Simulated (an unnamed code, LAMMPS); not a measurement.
## Glassy 68GeO2-29SrO-3Gd2O3 (mol %) (105 atoms) in motion

Aim: follow glassy 68GeO2-29SrO-3Gd2O3 (mol %) (105 atoms) for a short time with forces from DFT, then look at structure and electrons in the last frame.

Method: Kohn-Sham DFT, PBE, PAW (set soft_2), plane waves, in the unnamed code.

## Step 1: The structure

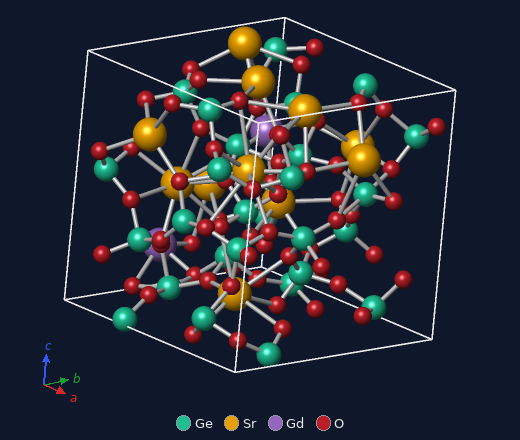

Start, viewed slightly off an axis; germanium teal, strontium orange, gadolinium purple, oxygen red. Bonds to atoms that aren't drawn are left out. Some periodic images of atoms are drawn too.

The cell holds 105 atoms: 26 Ge, 11 Sr, 2 Gd and 66 O. Cell: a = 11.136 Å, b = 11.136 Å, c = 11.136 Å, α = 90.0°, β = 90.0°, γ = 90.0°. 105 atoms (26 Ge, 11 Sr, 2 Gd, 66 O) placed at random at 5.08 g/cm³, melted at 4000 K for 10 ps at fixed volume with the Morse and Coulomb pair potential with partial charges (Pedone, Malavasi, Menziani, Cormack and Segre, J. Phys. Chem. B 110, 11780 (2006)). Quenched from 4000 K to 300 K at 20 K/ps and fixed volume, held 5 ps, then minimised at fixed cell.

What the set-up can't give: The quench rate of 20 K/ps is many orders above laboratory rates, so the cell is likely richer in defects and strain than a real sample. The starting topology of bonds comes from the classical model, and needn't be the one that DFT or experiment would give. Without a Hubbard term or exact exchange, open shells on Gd are likely too delocalised. The Brillouin zone is sampled at Γ only, in a cell whose shortest periodic width is 11 Å. No spin–orbit coupling is included, so levels derived from the heavy atoms are approximate.

## Step 2: The classical run that made the cell

A classical potential makes the cell.

This step: classical MD, Morse and Coulomb pair potential with partial charges (Pedone, Malavasi, Menziani, Cormack and Segre, J. Phys. Chem. B 110, 11780 (2006)) (LAMMPS 22 Jul 2025 - Update 4).

File in.lmp:

```
# melt-quench of Ge26Sr11Gd2O66
units metal
atom_style charge
boundary p p p
region box block 0 11.1363 0 11.1363 0 11.1363
create_box 4 box
mass 1 72.6300   # Ge
mass 2 87.6200   # Sr
mass 3 157.2500   # Gd
mass 4 15.9990   # O
create_atoms 1 random 26 600850 NULL overlap 1.5 maxtry 2000
create_atoms 2 random 11 600857 NULL overlap 1.5 maxtry 2000
create_atoms 3 random 2 600864 NULL overlap 1.5 maxtry 2000
create_atoms 4 random 66 600871 NULL overlap 1.5 maxtry 2000
pair_style hybrid/overlay pedone 5.5 coul/long 8.0
pair_coeff * * coul/long
pair_coeff 1 4 pedone 0.158118 2.294230 2.261313 5   # Ge-O
pair_coeff 2 4 pedone 0.019623 1.886000 3.328330 3   # Sr-O
pair_coeff 3 4 pedone 0.000132 2.013000 4.351589 3   # Gd-O
pair_coeff 4 4 pedone 0.042395 1.379316 3.618701 22   # O-O
set type 1 charge 2.4
set type 2 charge 1.2
set type 3 charge 1.8
set type 4 charge -1.2
kspace_style pppm 1.0e-4
neigh_modify delay 0 every 1 check yes
thermo_style custom step time temp pe press density
thermo_modify norm yes
timestep 0.002
thermo 100
min_style cg
minimize 1e-4 1e-4 200 2000
reset_timestep 0
velocity all create 4000 600851 mom yes dist gaussian
# [... 14 lines left out ...]
thermo 1250
fix md all nvt temp 300 300 0.2
run 2500 post no
unfix md
thermo 100
min_style cg
minimize 0 1e-3 2000 20000
write_dump all custom glass.dump id type xs ys zs modify sort id
```

The run is started by

```console
lmp -in in.lmp -log none -nocite
```

Numbers of over 12 decimals in the logs are rounded to 6 here.

The log of the run:

```text
LAMMPS (22 Jul 2025 - Update 4)
Created orthogonal box = (0 0 0) to (11.1363 11.1363 11.1363)
Created 26 atoms
Created 11 atoms
Created 2 atoms
Created 66 atoms
PPPM initialization ...
  G vector (1/distance) = 0.38025942
  grid = 12 12 12
  estimated relative force accuracy = 6.6685662e-05
   Step          Time           Temp          PotEng         Press         Density
         0   0              0             -0.31680074     1067126.4      5.0770301
        88   0.176          0             -14.015979      71833.043      5.0770301
Minimization stats:
  Stopping criterion = energy tolerance
  Energy initial, next-to-last, final =
    -0.316800743883858  -14.0147232413851  -14.0159789723018
  Force two-norm initial, final = 337.91229 2.5703431
  Iterations, force evaluations = 88 113
   Step          Time           Temp          PotEng         Press         Density
         0   0              4000          -14.015979      113419.73      5.0770301
       500   1              2113.4551     -13.771071      131943.07      5.0770301
      1000   2              1922.0577     -13.742194      133482.04      5.0770301
[... 3 lines left out ...]
      2499   4.998          3647.8143     -13.548247      117966.72      5.0770301
      3332   6.664          3643.3517     -13.498976      120352.08      5.0770301
      4165   8.33           4121.3499     -13.609743      142580.61      5.0770301
      4998   9.996          3914.2745     -13.393063      162775.99      5.0770301
      5831   11.662         3738.1816     -13.547614      170345.52      5.0770301
[... 1 line left out ...]
   Step          Time           Temp          PotEng         Press         Density
[... 12 lines left out ...]
   Step          Time           Temp          PotEng         Press         Density
[... 2 lines left out ...]
    100000   200            292.10566     -14.13199       52282.897      5.0770301
    101000   202            299.5205      -14.122522      59525.674      5.0770301
   Step          Time           Temp          PotEng         Press         Density
    101000   202            299.5205      -14.122522      59525.674      5.0770301
    101022   202.044        299.5205      -14.168944      49676.743      5.0770301
Minimization stats:
  Stopping criterion = linesearch alpha is zero
  Energy initial, next-to-last, final =
     -14.1225221039868  -14.1689437810723  -14.1689437810723
  Force two-norm initial, final = 14.70758 0.4492504
  Iterations, force evaluations = 22 75
```

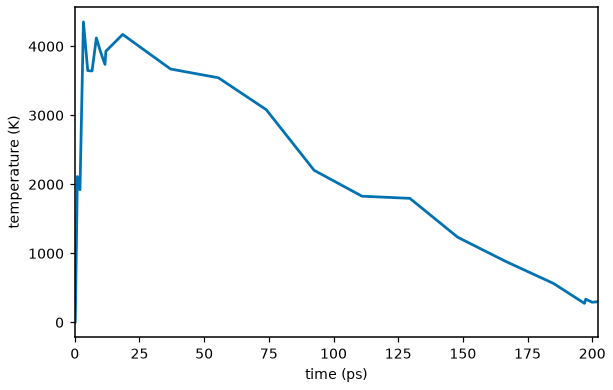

Temperature, plotted against time.

## Step 3: Dynamics at 900 K

A Langevin thermostat couples each atom to a heat bath, at the price of damped dynamics. The time step is 1.0 fs.

File input.yaml:

```yaml
crystal:
  lattice:
    - [11.1363, 0.0, 0.0]
    - [0.0, 11.1363, 0.0]
    - [0.0, 0.0, 11.1363]
  atoms:
    - { symbol: Ge, position: [0.34183, 0.50521, 0.20756] }
    - { symbol: Ge, position: [0.25611, 0.30027, 0.08342] }
    - { symbol: Ge, position: [0.06312, 0.91011, 0.90202] }
    - { symbol: Ge, position: [0.71424, 0.79452, 0.96192] }
    - { symbol: Ge, position: [0.5073, 0.42923, 0.44408] }
    - { symbol: Ge, position: [0.33124, 0.01855, 0.01567] }
    - { symbol: Ge, position: [0.94007, 0.25472, 0.72857] }
    - { symbol: Ge, position: [0.61898, 0.85097, 0.34736] }
    - { symbol: Ge, position: [0.59359, 0.60286, 0.6689] }
    - { symbol: Ge, position: [0.3838, 0.74742, 0.79705] }
    - { symbol: Ge, position: [0.31314, 0.53335, 0.63763] }
    - { symbol: Ge, position: [0.8147, 0.75654, 0.55984] }
    - { symbol: Ge, position: [0.80329, 0.00121, 0.75618] }
    - { symbol: Ge, position: [0.78566, 0.15401, 0.40951] }
    - { symbol: Ge, position: [0.91562, 0.76208, 0.13474] }
    - { symbol: Ge, position: [0.16528, 0.3697, 0.83327] }
    - { symbol: Ge, position: [0.94086, 0.22086, 0.02415] }
    - { symbol: Ge, position: [0.04361, 0.11276, 0.52195] }
    - { symbol: Ge, position: [0.42858, 0.77324, 0.08584] }
    - { symbol: Ge, position: [0.58551, 0.12224, 0.91566] }
    - { symbol: Ge, position: [0.49961, 0.12253, 0.44397] }
    - { symbol: Ge, position: [0.24295, 0.13648, 0.29365] }
    - { symbol: Ge, position: [0.81949, 0.45229, 0.42401] }
    - { symbol: Ge, position: [0.76937, 0.02503, 0.1455] }
    - { symbol: Ge, position: [0.65919, 0.6034, 0.2188] }
    - { symbol: Ge, position: [0.13818, 0.87293, 0.26084] }
    - { symbol: Sr, position: [0.76234, 0.45135, 0.91935] }
    - { symbol: Sr, position: [0.9441, 0.61206, 0.75378] }
    - { symbol: Sr, position: [0.28036, 0.10403, 0.73118] }
    - { symbol: Sr, position: [0.36276, 0.72403, 0.40287] }
    - { symbol: Sr, position: [0.15908, 0.38153, 0.46254] }
    - { symbol: Sr, position: [0.16616, 0.65333, 0.99015] }
    - { symbol: Sr, position: [0.55583, 0.93034, 0.65227] }
    - { symbol: Sr, position: [0.46667, 0.46685, 0.94712] }
    - { symbol: Sr, position: [0.62316, 0.3057, 0.16476] }
    - { symbol: Sr, position: [0.65607, 0.2915, 0.66824] }
    - { symbol: Sr, position: [0.04745, 0.64797, 0.39276] }
    - { symbol: Gd, position: [0.02726, 0.44025, 0.17088], spin: -7.0 }
    - { symbol: Gd, position: [0.15106, 0.82578, 0.61096], spin: 7.0 }
    - { symbol: O, position: [0.68932, 0.94646, 0.25619] }
    - { symbol: O, position: [0.30847, 0.15107, 0.08854] }
    - { symbol: O, position: [0.33828, 0.85494, 0.69953] }
    - { symbol: O, position: [0.66076, 0.07695, 0.04227] }
    - { symbol: O, position: [0.08694, 0.2431, 0.79599] }
    - { symbol: O, position: [0.71645, 0.90008, 0.85368] }
    - { symbol: O, position: [0.72977, 0.67362, 0.66318] }
    - { symbol: O, position: [0.0019, 0.62903, 0.1436] }
    - { symbol: O, position: [0.71391, 0.78539, 0.44598] }
    - { symbol: O, position: [0.98816, 0.83457, 0.25846] }
    - { symbol: O, position: [0.32677, 0.60249, 0.78683] }
    - { symbol: O, position: [0.28329, 0.32622, 0.92164] }
    - { symbol: O, position: [0.7882, 0.68576, 0.19991] }
    - { symbol: O, position: [0.16927, 0.01797, 0.22907] }
    - { symbol: O, position: [0.8594, 0.12988, 0.67627] }
    - { symbol: O, position: [0.1021, 0.01779, 0.62448] }
    - { symbol: O, position: [0.86803, 0.39213, 0.71431] }
    - { symbol: O, position: [0.96001, 0.43214, 0.35477] }
    - { symbol: O, position: [0.92175, 0.08706, 0.43221] }
    - { symbol: O, position: [0.46237, 0.50739, 0.32033] }
    - { symbol: O, position: [0.21749, 0.46282, 0.09932] }
    - { symbol: O, position: [0.65904, 0.09703, 0.78224] }
    - { symbol: O, position: [0.0704, 0.47709, 0.88136] }
    - { symbol: O, position: [0.44906, 0.63142, 0.59679] }
    - { symbol: O, position: [0.24009, 0.78558, 0.18645] }
    - { symbol: O, position: [0.41157, 0.92647, 0.111] }
    - { symbol: O, position: [0.38777, 0.11359, 0.33807] }
    - { symbol: O, position: [0.39541, 0.62316, 0.11621] }
    - { symbol: O, position: [0.5846, 0.48754, 0.76833] }
    - { symbol: O, position: [0.78733, 0.90316, 0.63347] }
    - { symbol: O, position: [0.76319, 0.15623, 0.25682] }
    - { symbol: O, position: [0.61456, 0.4881, 0.53853] }
    - { symbol: O, position: [0.44744, 0.12833, 0.58813] }
    - { symbol: O, position: [0.10676, 0.79197, 0.81026] }
    - { symbol: O, position: [0.08937, 0.26486, 0.04624] }
    - { symbol: O, position: [0.57785, 0.77093, 0.02911] }
    - { symbol: O, position: [0.63127, 0.52261, 0.09335] }
    - { symbol: O, position: [0.44242, 0.05747, 0.90774] }
    - { symbol: O, position: [0.37857, 0.42875, 0.53286] }
    [... 21 atom lines left out ...]
    - { symbol: O, position: [0.02434, 0.83273, 0.02941] }
    - { symbol: O, position: [0.35498, 0.78418, 0.94266] }
    - { symbol: O, position: [0.58288, 0.27291, 0.93242] }
    - { symbol: O, position: [0.22407, 0.41644, 0.6991] }
    - { symbol: O, position: [0.20636, 0.62348, 0.57094] }
    - { symbol: O, position: [0.70918, 0.48967, 0.31658] }
magnetization:
  spin_polarized: true
kpoints:
  mp_grid: { grid: [1, 1, 1] }
hamiltonian:
  xc: pbe
scf:
  occupations: { method: fermi_dirac, width: 0.05 }
output:
  forces: true
md:
  timestep: 1.0
  n_steps: 61
  ensemble: nvt_langevin
  temperature: 900
  initial_velocities: maxwell_boltzmann
  seed: 5940
```

The run is started by

```console
dft run input.yaml --threads 8 --pin off --max-ram 15872MiB --backend cpu --events-out ev --progress --plain --runs-dir out
```

The log of the run:

```text
Warning: md: disabling space-group detection — thermal motion breaks the input geometry's symmetry, so no spatial operation reduces the k-mesh or symmetrises the density; time reversal is kept, so that k and −k are solved as one point where they differ and the mesh holds both, and exact exchange and, on two spinor components, a DFT+U term hold to it where the run has them: [...]
Engine: dft, aarch64-unknown-linux-gnu
Pseudopotentials: kind: paw
Pseudopotential: Ge, paw, valence charge 14, recommended cutoff 420 eV (normal), Ge.paw
Pseudopotential: Sr, paw, valence charge 10, recommended cutoff 420 eV (normal), Sr.paw
Pseudopotential: Gd, paw, valence charge 18, recommended cutoff 420 eV (normal), Gd.paw
Pseudopotential: O, paw, valence charge 6, recommended cutoff 420 eV (normal), O.paw
[... 5 lines on functional and potentials left out ...]
Crystal: 105 atoms, lattice volume = 1381.092 Å³
Basis set: ecut = 420 eV, 27081 PW (Γ), exchange–correlation on 150×150×150 points (8 copies of the dense FFT grid, shifted against one another)
Bands: 565, of which v1, the nominal top of the filled ones, is band 453 counted from 1 (452 counted from 0)
Symmetry: 1 space group operations
k-points: 1
[... 9 lines on functional and potentials left out ...]
Initial density: superposition of atomic densities (chi_scale 0.1, normalization cell, long waves 32 % of neutral atoms (reshape's long-wave potential 1.32 eV rms, cloud 2.62 Å wide))
Starting moments: Σ|m| = 14 μB on 2 of 105 sites
Initial wavefunctions: pseudopotential atomic-orbital guess
Functional: x = pbe(κ = 0.804, μ = 0.219515), c = pbe(β = 0.066725)
SCF iter   1: F=—  HF=-206939.167446 eV  |F-HF|=—  |Δ(HF+E_count)|=         —  Δρ=1.50e-1 (↑1.50e-1 ↓1.50e-1)  dr2=2.00e3  dr2_m=5.43e1  M=0.695 μB ∫|m|=2.418 μB  β_m=0.02  ethr=3.10e-3  ⟨swp⟩=7.0  Hψ=4958  notcnv=0  defer=132
Mixer restart at iter 1: flushing history
preconditioner: auto → Kerker (q_TF=auto, 2.543 Å⁻¹)  [metal: Δε(μ)=0.090 eV  Ē_g=18.212 eV  σ=0.050 eV  W_gap=0.41  n_scr=388 (ndim 8)  ℏωp=29.6 eV  f_vac=0.024  D(μ)=28.44/eV (n_scr^D=170)]
spin=Collinear: Kerker preconditioning applied to the charge; magnetization (m = ρ↑ − ρ↓) channel mixes plain (no charge-response kernel on spin).
SCF iter   2: F=—  HF=-206908.472441 eV  |F-HF|=—  |Δ(HF+E_count)|=    3.07e1  Δρ=1.43e-1 (↑1.43e-1 ↓1.43e-1)  dr2=1.80e3  dr2_m=5.19e1  M=0.022 μB ∫|m|=1.660 μB  β_m=0.02  ethr=3.10e-3  ⟨swp⟩=2.0  Hψ=2220  notcnv=0  defer=182
Mixer restart at iter 2: flushing history
SCF iter   3: F=—  HF=-206881.368107 eV  |F-HF|=—  |Δ(HF+E_count)|=    2.71e1  Δρ=1.37e-1 (↑1.37e-1 ↓1.37e-1)  dr2=1.68e3  dr2_m=4.86e1  M=0.014 μB ∫|m|=1.459 μB  β_m=0.03  ethr=3.10e-3  ⟨swp⟩=2.5  Hψ=1597  notcnv=0  defer=182
Mixer restart at iter 3: flushing history
SCF iter   4: F=—  HF=-206857.400806 eV  |F-HF|=—  |Δ(HF+E_count)|=    2.40e1  Δρ=1.30e-1 (↑1.30e-1 ↓1.30e-1)  dr2=1.56e3  dr2_m=4.48e1  M=0.001 μB ∫|m|=1.332 μB  β_m=0.03  ethr=3.10e-3  ⟨swp⟩=2.0  Hψ=1564  notcnv=0  defer=195
Mixer restart at iter 4: flushing history
SCF iter   5: F=—  HF=-206844.015818 eV  |F-HF|=—  |Δ(HF+E_count)|=    1.34e1  Δρ=6.75e-2 (↑6.75e-2 ↓5.50e-2)  dr2=2.01e2  dr2_m=2.68e1  M=-1.423 μB ∫|m|=12.610 μB  β_m=0.10  ethr=3.10e-3  ⟨swp⟩=3.0  Hψ=1124  notcnv=0  defer=195
Mixer restart at iter 5: flushing history
SCF iter   6: F=—  HF=-206842.178160 eV  |F-HF|=—  |Δ(HF+E_count)|=    1.84e0  Δρ=6.63e-2 (↑5.13e-2 ↓6.63e-2)  dr2=1.98e2  dr2_m=2.38e1  M=1.700 μB ∫|m|=12.590 μB  β_m=0.04  ethr=3.10e-3  ⟨swp⟩=2.0  Hψ=1307  notcnv=0  defer=188
Mixer restart at iter 6: flushing history
SCF iter   7: F=—  HF=-206841.458863 eV  |F-HF|=—  |Δ(HF+E_count)|=   7.19e-1  Δρ=5.77e-2 (↑5.31e-2 ↓5.77e-2)  dr2=1.75e2  dr2_m=2.12e1  M=0.456 μB ∫|m|=12.705 μB  β_m=0.18  ethr=3.10e-3  ⟨swp⟩=1.0  Hψ=942  notcnv=0  defer=188
Mixer restart at iter 7: flushing history
[...]
md step     3: t =     3.00 fs  T =   888.0 K  F+E_penalty+E_count = -206804.03292146 eV  E_kin = 12.052442 eV  (8 SCF iters)
md step     5: t =     5.00 fs  T =   906.3 K  F+E_penalty+E_count = -206803.98462027 eV  E_kin = 12.300876 eV  (6 SCF iters)
md step     7: t =     7.00 fs  T =   918.9 K  F+E_penalty+E_count = -206803.92140145 eV  E_kin = 12.472204 eV  (6 SCF iters)
md step     9: t =     9.00 fs  T =   959.5 K  F+E_penalty+E_count = -206803.93180439 eV  E_kin = 13.023246 eV  (6 SCF iters)
md step    11: t =    11.00 fs  T =   928.2 K  F+E_penalty+E_count = -206803.98680417 eV  E_kin = 12.597607 eV  (6 SCF iters)
md step    13: t =    13.00 fs  T =   944.1 K  F+E_penalty+E_count = -206803.99852072 eV  E_kin = 12.814036 eV  (6 SCF iters)
md step    15: t =    15.00 fs  T =   928.4 K  F+E_penalty+E_count = -206803.82518619 eV  E_kin = 12.600485 eV  (6 SCF iters)
md step    17: t =    17.00 fs  T =   906.2 K  F+E_penalty+E_count = -206803.39943269 eV  E_kin = 12.299640 eV  (6 SCF iters)
md step    19: t =    19.00 fs  T =   821.9 K  F+E_penalty+E_count = -206802.82312266 eV  E_kin = 11.155347 eV  (6 SCF iters)
md step    21: t =    21.00 fs  T =   758.3 K  F+E_penalty+E_count = -206802.17669459 eV  E_kin = 10.292524 eV  (6 SCF iters)
md step    23: t =    23.00 fs  T =   691.0 K  F+E_penalty+E_count = -206801.73784887 eV  E_kin = 9.378891 eV  (6 SCF iters)
md step    25: t =    25.00 fs  T =   653.5 K  F+E_penalty+E_count = -206801.59188151 eV  E_kin = 8.869271 eV  (6 SCF iters)
[...]
md step    53: t =    53.00 fs  T =   826.3 K  F+E_penalty+E_count = -206802.89249495 eV  E_kin = 11.214923 eV  (6 SCF iters)
md step    55: t =    55.00 fs  T =   838.9 K  F+E_penalty+E_count = -206802.70187231 eV  E_kin = 11.386219 eV  (6 SCF iters)
md step    57: t =    57.00 fs  T =   811.1 K  F+E_penalty+E_count = -206802.34452397 eV  E_kin = 11.008627 eV  (6 SCF iters)
md step    59: t =    59.00 fs  T =   805.4 K  F+E_penalty+E_count = -206801.84427522 eV  E_kin = 10.931544 eV  (6 SCF iters)
md step    61: t =    61.00 fs  T =   787.2 K  F+E_penalty+E_count = -206801.32907404 eV  E_kin = 10.683880 eV  (9 SCF iters)
SCF converged after 9 iterations
Magnetization: 0.0000 μB (453.0000 up, 453.0000 down)
Absolute magnetization: 14.0587 μB (∫|ρ↑−ρ↓|, with the PAW one-centre terms)
Spin contamination: 7.0149 ħ² per cell (⟨S²⟩ above its minimum at these occupations)
Per-site moments (μB) at R_I (Å): [(-8.674378961330658e-5, 0.735009), (-0.000172812, 0.751302), (6.520630472660564e-5, 0.710314), (-3.8412388547910295e-5, 0.723250), (6.150653269498851e-6, 0.736548), [...]
Free energy (F): -206801.329074 eV
Harris-Foulkes:  -206801.329074 eV  (|F-HF|=9.37e-9)
Internal energy: -206801.329069 eV  (E = F + TS)
E sigma→0 (E₀):  -206801.329072 eV
Entropy (-TS):   -0.000005 eV (-0.000 meV/atom)
Fermi energy:    8.512921 eV
--- Per-component energies (eV) ---
  E_band       = -5279.548203
  E_kinetic    = 18031.107836
  E_local      = -106161.967781  (includes V_loc(G=0)·N_el)
  E_nonlocal   = 17025.454264
  E_hartree    = 43710.512182
  E_xc         = -9205.385784
  E_vxc        = -10187.944632  (∫ρ·V_xc dr)
  E_paw        = -105651.399582  (= ΣΔE_a)
  E_vpaw       = -11407.382563  (= ΣTr[D̂ρ^β])
  E_aug_tail   = 0.167165  (compensation charges beyond the density's cutoff)
  E_ewald      = -64549.817371
  E_smearing   = -0.000005  (= −TS)
  E_closure    = -0.000000  (closes the sum)
  Σ components = -206801.329074   (vs F -206801.329074, Δ=0.00e0)
--- Forces (eV/Å), atoms counted from 1 ---
  atom   1  Ge    -2.31930905    -1.97902526     0.07304138
  atom   2  Ge    -0.32277761     0.05444474     1.01324969
  atom   3  Ge    -0.43167901     2.67625182    -0.42729467
  atom   4  Ge     0.37768935     0.98708058     1.82096343
  atom   5  Ge     0.48183227    -0.36490986     1.43672440
  atom   6  Ge    -1.20084484    -0.83786522    -0.68434046
  atom   7  Ge    -4.37973466     0.06049576    -0.67565474
  atom   8  Ge    -1.10236588    -2.47955971     1.11011169
  atom   9  Ge    -0.49992565    -1.39741034    -0.97774503
  atom  10  Ge    -0.65429966     2.65510360    -0.51519527
  atom  11  Ge     2.02240501    -0.04888829    -1.91124728
  atom  12  Ge     0.92466728    -1.19688193     1.55168340
  atom  13  Ge     2.71984851    -0.24416860     0.60331090
  atom  14  Ge    -1.28892202     0.45078082    -0.32091816
[...]
atom 104  O     -0.61066924    -0.51970891    -0.23593629
  atom 105  O     -1.11885474     0.40222795    -0.84484741
  max |Σ_I F_I| component: 1.34e-5 eV/Å
--- MD trajectory: 61 steps, t = 0.0 → 61.0 fs ---
  final state: T = 787.2 K   F+E_penalty+E_count = -206801.32907404 eV   E_kin = 10.683880 eV
```

It took 20 min on 8 threads of Arm Neoverse V2, shared host; peak memory 4.3 GiB.

Reading the cycles: dr2 is the Hartree energy of the density residual (eV), the measure of convergence; HF is the Harris–Foulkes estimate of the energy, which meets the free energy F at convergence.

The program notes that it switched symmetry off.

(Continued in part 2 of 3.)

[Logs are printed without paths, hosts, clocks, repeated set-up lines and the standing remarks that a program may print on its own settings, such as how far it seeks lower states.]

[Hosts, paths, dates, database ids (printed as entryN), source tags and the programs' standing remarks are cut or masked in the printed files.]
